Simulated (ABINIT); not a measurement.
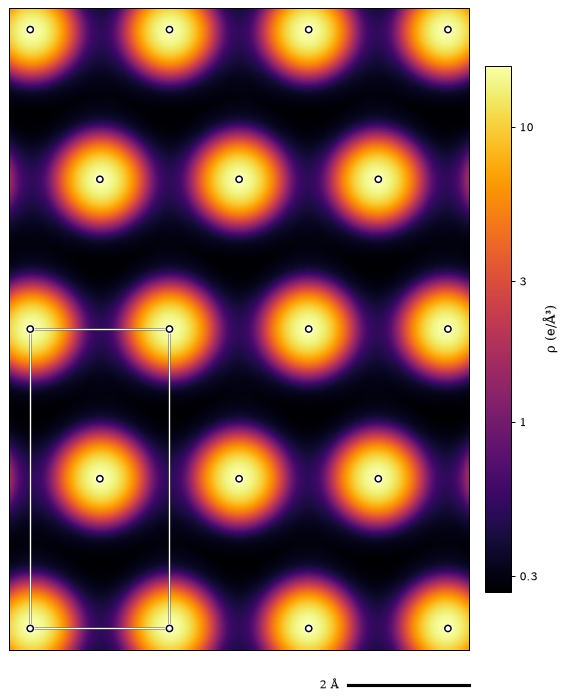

Figure. Cr. Valence electron density on the (001) plane of the conventional cell. Circles mark the nuclei in the plane (Cr).

Space group Cmcm; a structure from a database of computed crystals, not necessarily the ambient phase; computed pressure about −3 GPa in this cell; spin-polarised.

The calculation used ABINIT 10.8.3, Kohn-Sham DFT of a periodic cell, PBEsol, JTH PAW PBE v2.0.

Input

```
pp_dirpath "./"
pseudos "Cr.GGA_PBE-JTH.xml"

acell 2.7206502538 2.7206502538 4.06431074 Angstrom
rprim
     0.4216089530    -0.9067777516     0.0000000000
     0.4216089530     0.9067777516     0.0000000000
     0.0000000000     0.0000000000     1.0000000000
ntypat 1
znucl 24
natom 2
typat 1 1
xcart
     1.1470505050    -1.8282263653     3.0482330550
     1.1470505050     1.8282263653     1.0160776850 Angstrom
chkprim 0
chksymtnons 0
tolsym 1.0e-6

ecut 23.0
pawecutdg 45.0
pawxcdev 0

kptopt 1
ngkpt 13 13 7
nshiftk 1
shiftk 0.0 0.0 0.0

ixc -116133

nband 20
occopt 3
tsmear 0.00183747

nsppol 2
spinat
     0.0000000000     0.0000000000     5.0000000000
     0.0000000000     0.0000000000     5.0000000000

nstep 100
tolvrs 1.0e-9

iomode 3
prtwf 0
prteig 0
prtebands 0
enunit 1
prtden 1
prtvha 1
prtvclmb 1
prtpot 1
```

Command:

```sh
abinit run.abi > log 2>&1
```

Below, planes, directions and counts refer to the conventional cell (a = 2.29 Å, b = 4.93 Å, c = 4.06 Å, α = 90.00°, β = 90.00°, γ = 90.00°).

Describe what can be read from this map.

Answer. The section cuts through Cr sites. Cr–Cr (2.29 Å): ρ is about 0.51 e/Å³ halfway. Between the atoms the lowest density in this plane is 0.26 e/Å³.

Cost: the PBEsol single point behind this (2 atoms in its input) needed 6.4 min of wall time on one thread of Arm Neoverse V1. The host was shared, so the time is rough.
